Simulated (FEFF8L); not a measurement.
# Fine structure above the Ga K edge of GaP

GaP (space group P6₃mc, No. 186), a = 3.842 Å and c = 6.333 Å. The EXAFS of the Ga atoms was computed with FEFF from the structure: scattering paths within 4.9 Å, amplitude factor 1. Left: the oscillations, weighted by k². Right: the size of their Fourier transform over k from 3 to 14.5 1/Å. Ticks at the foot mark the neighbours' distances.

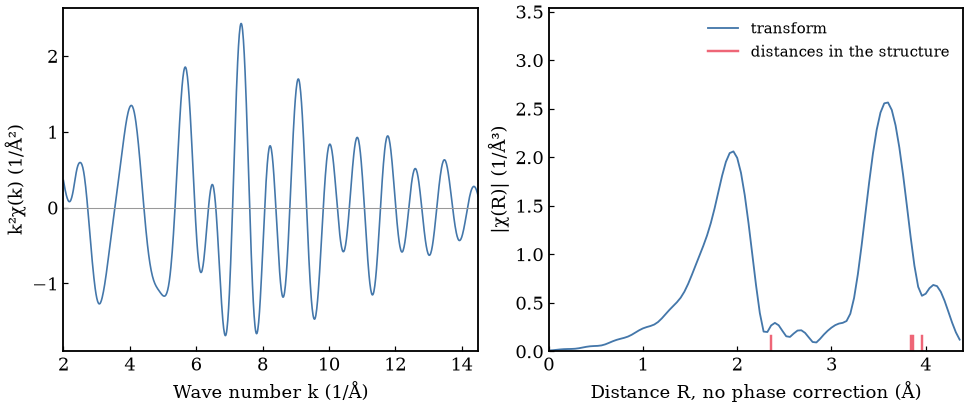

The transform's first clear peak stands at 1.95 Å, 0.41 Å short of the nearest shell (four P at 2.36 Å): without a phase correction peaks appear at too small a distance. Farther out follow six Ga at 3.84 Å, six Ga at 3.87 Å and one P at 3.97 Å. The highest peak lies at 3.58 Å. The curves are for 77 K; the thermal damping follows a Debye model with 300 K, an assumed value. As all pairs share one Debye temperature, stiff bonds come out too soft and soft ones too stiff. The cell is a computed one, so distances may differ a little from measured ones.

Wall times in the study that this comes from, which may hold more runs than are used here (FEFF8L, GaP, core hole full), all on 1 thread of AMD EPYC 7R43 (Zen 3), shared host:

| run | wall time |
| --- | --- |
| EXAFS paths | 8.1 s |
| EXAFS from stored paths | 0.08 s |

Each time is that of one step. Some steps read the files of earlier runs, which need not all be listed here.
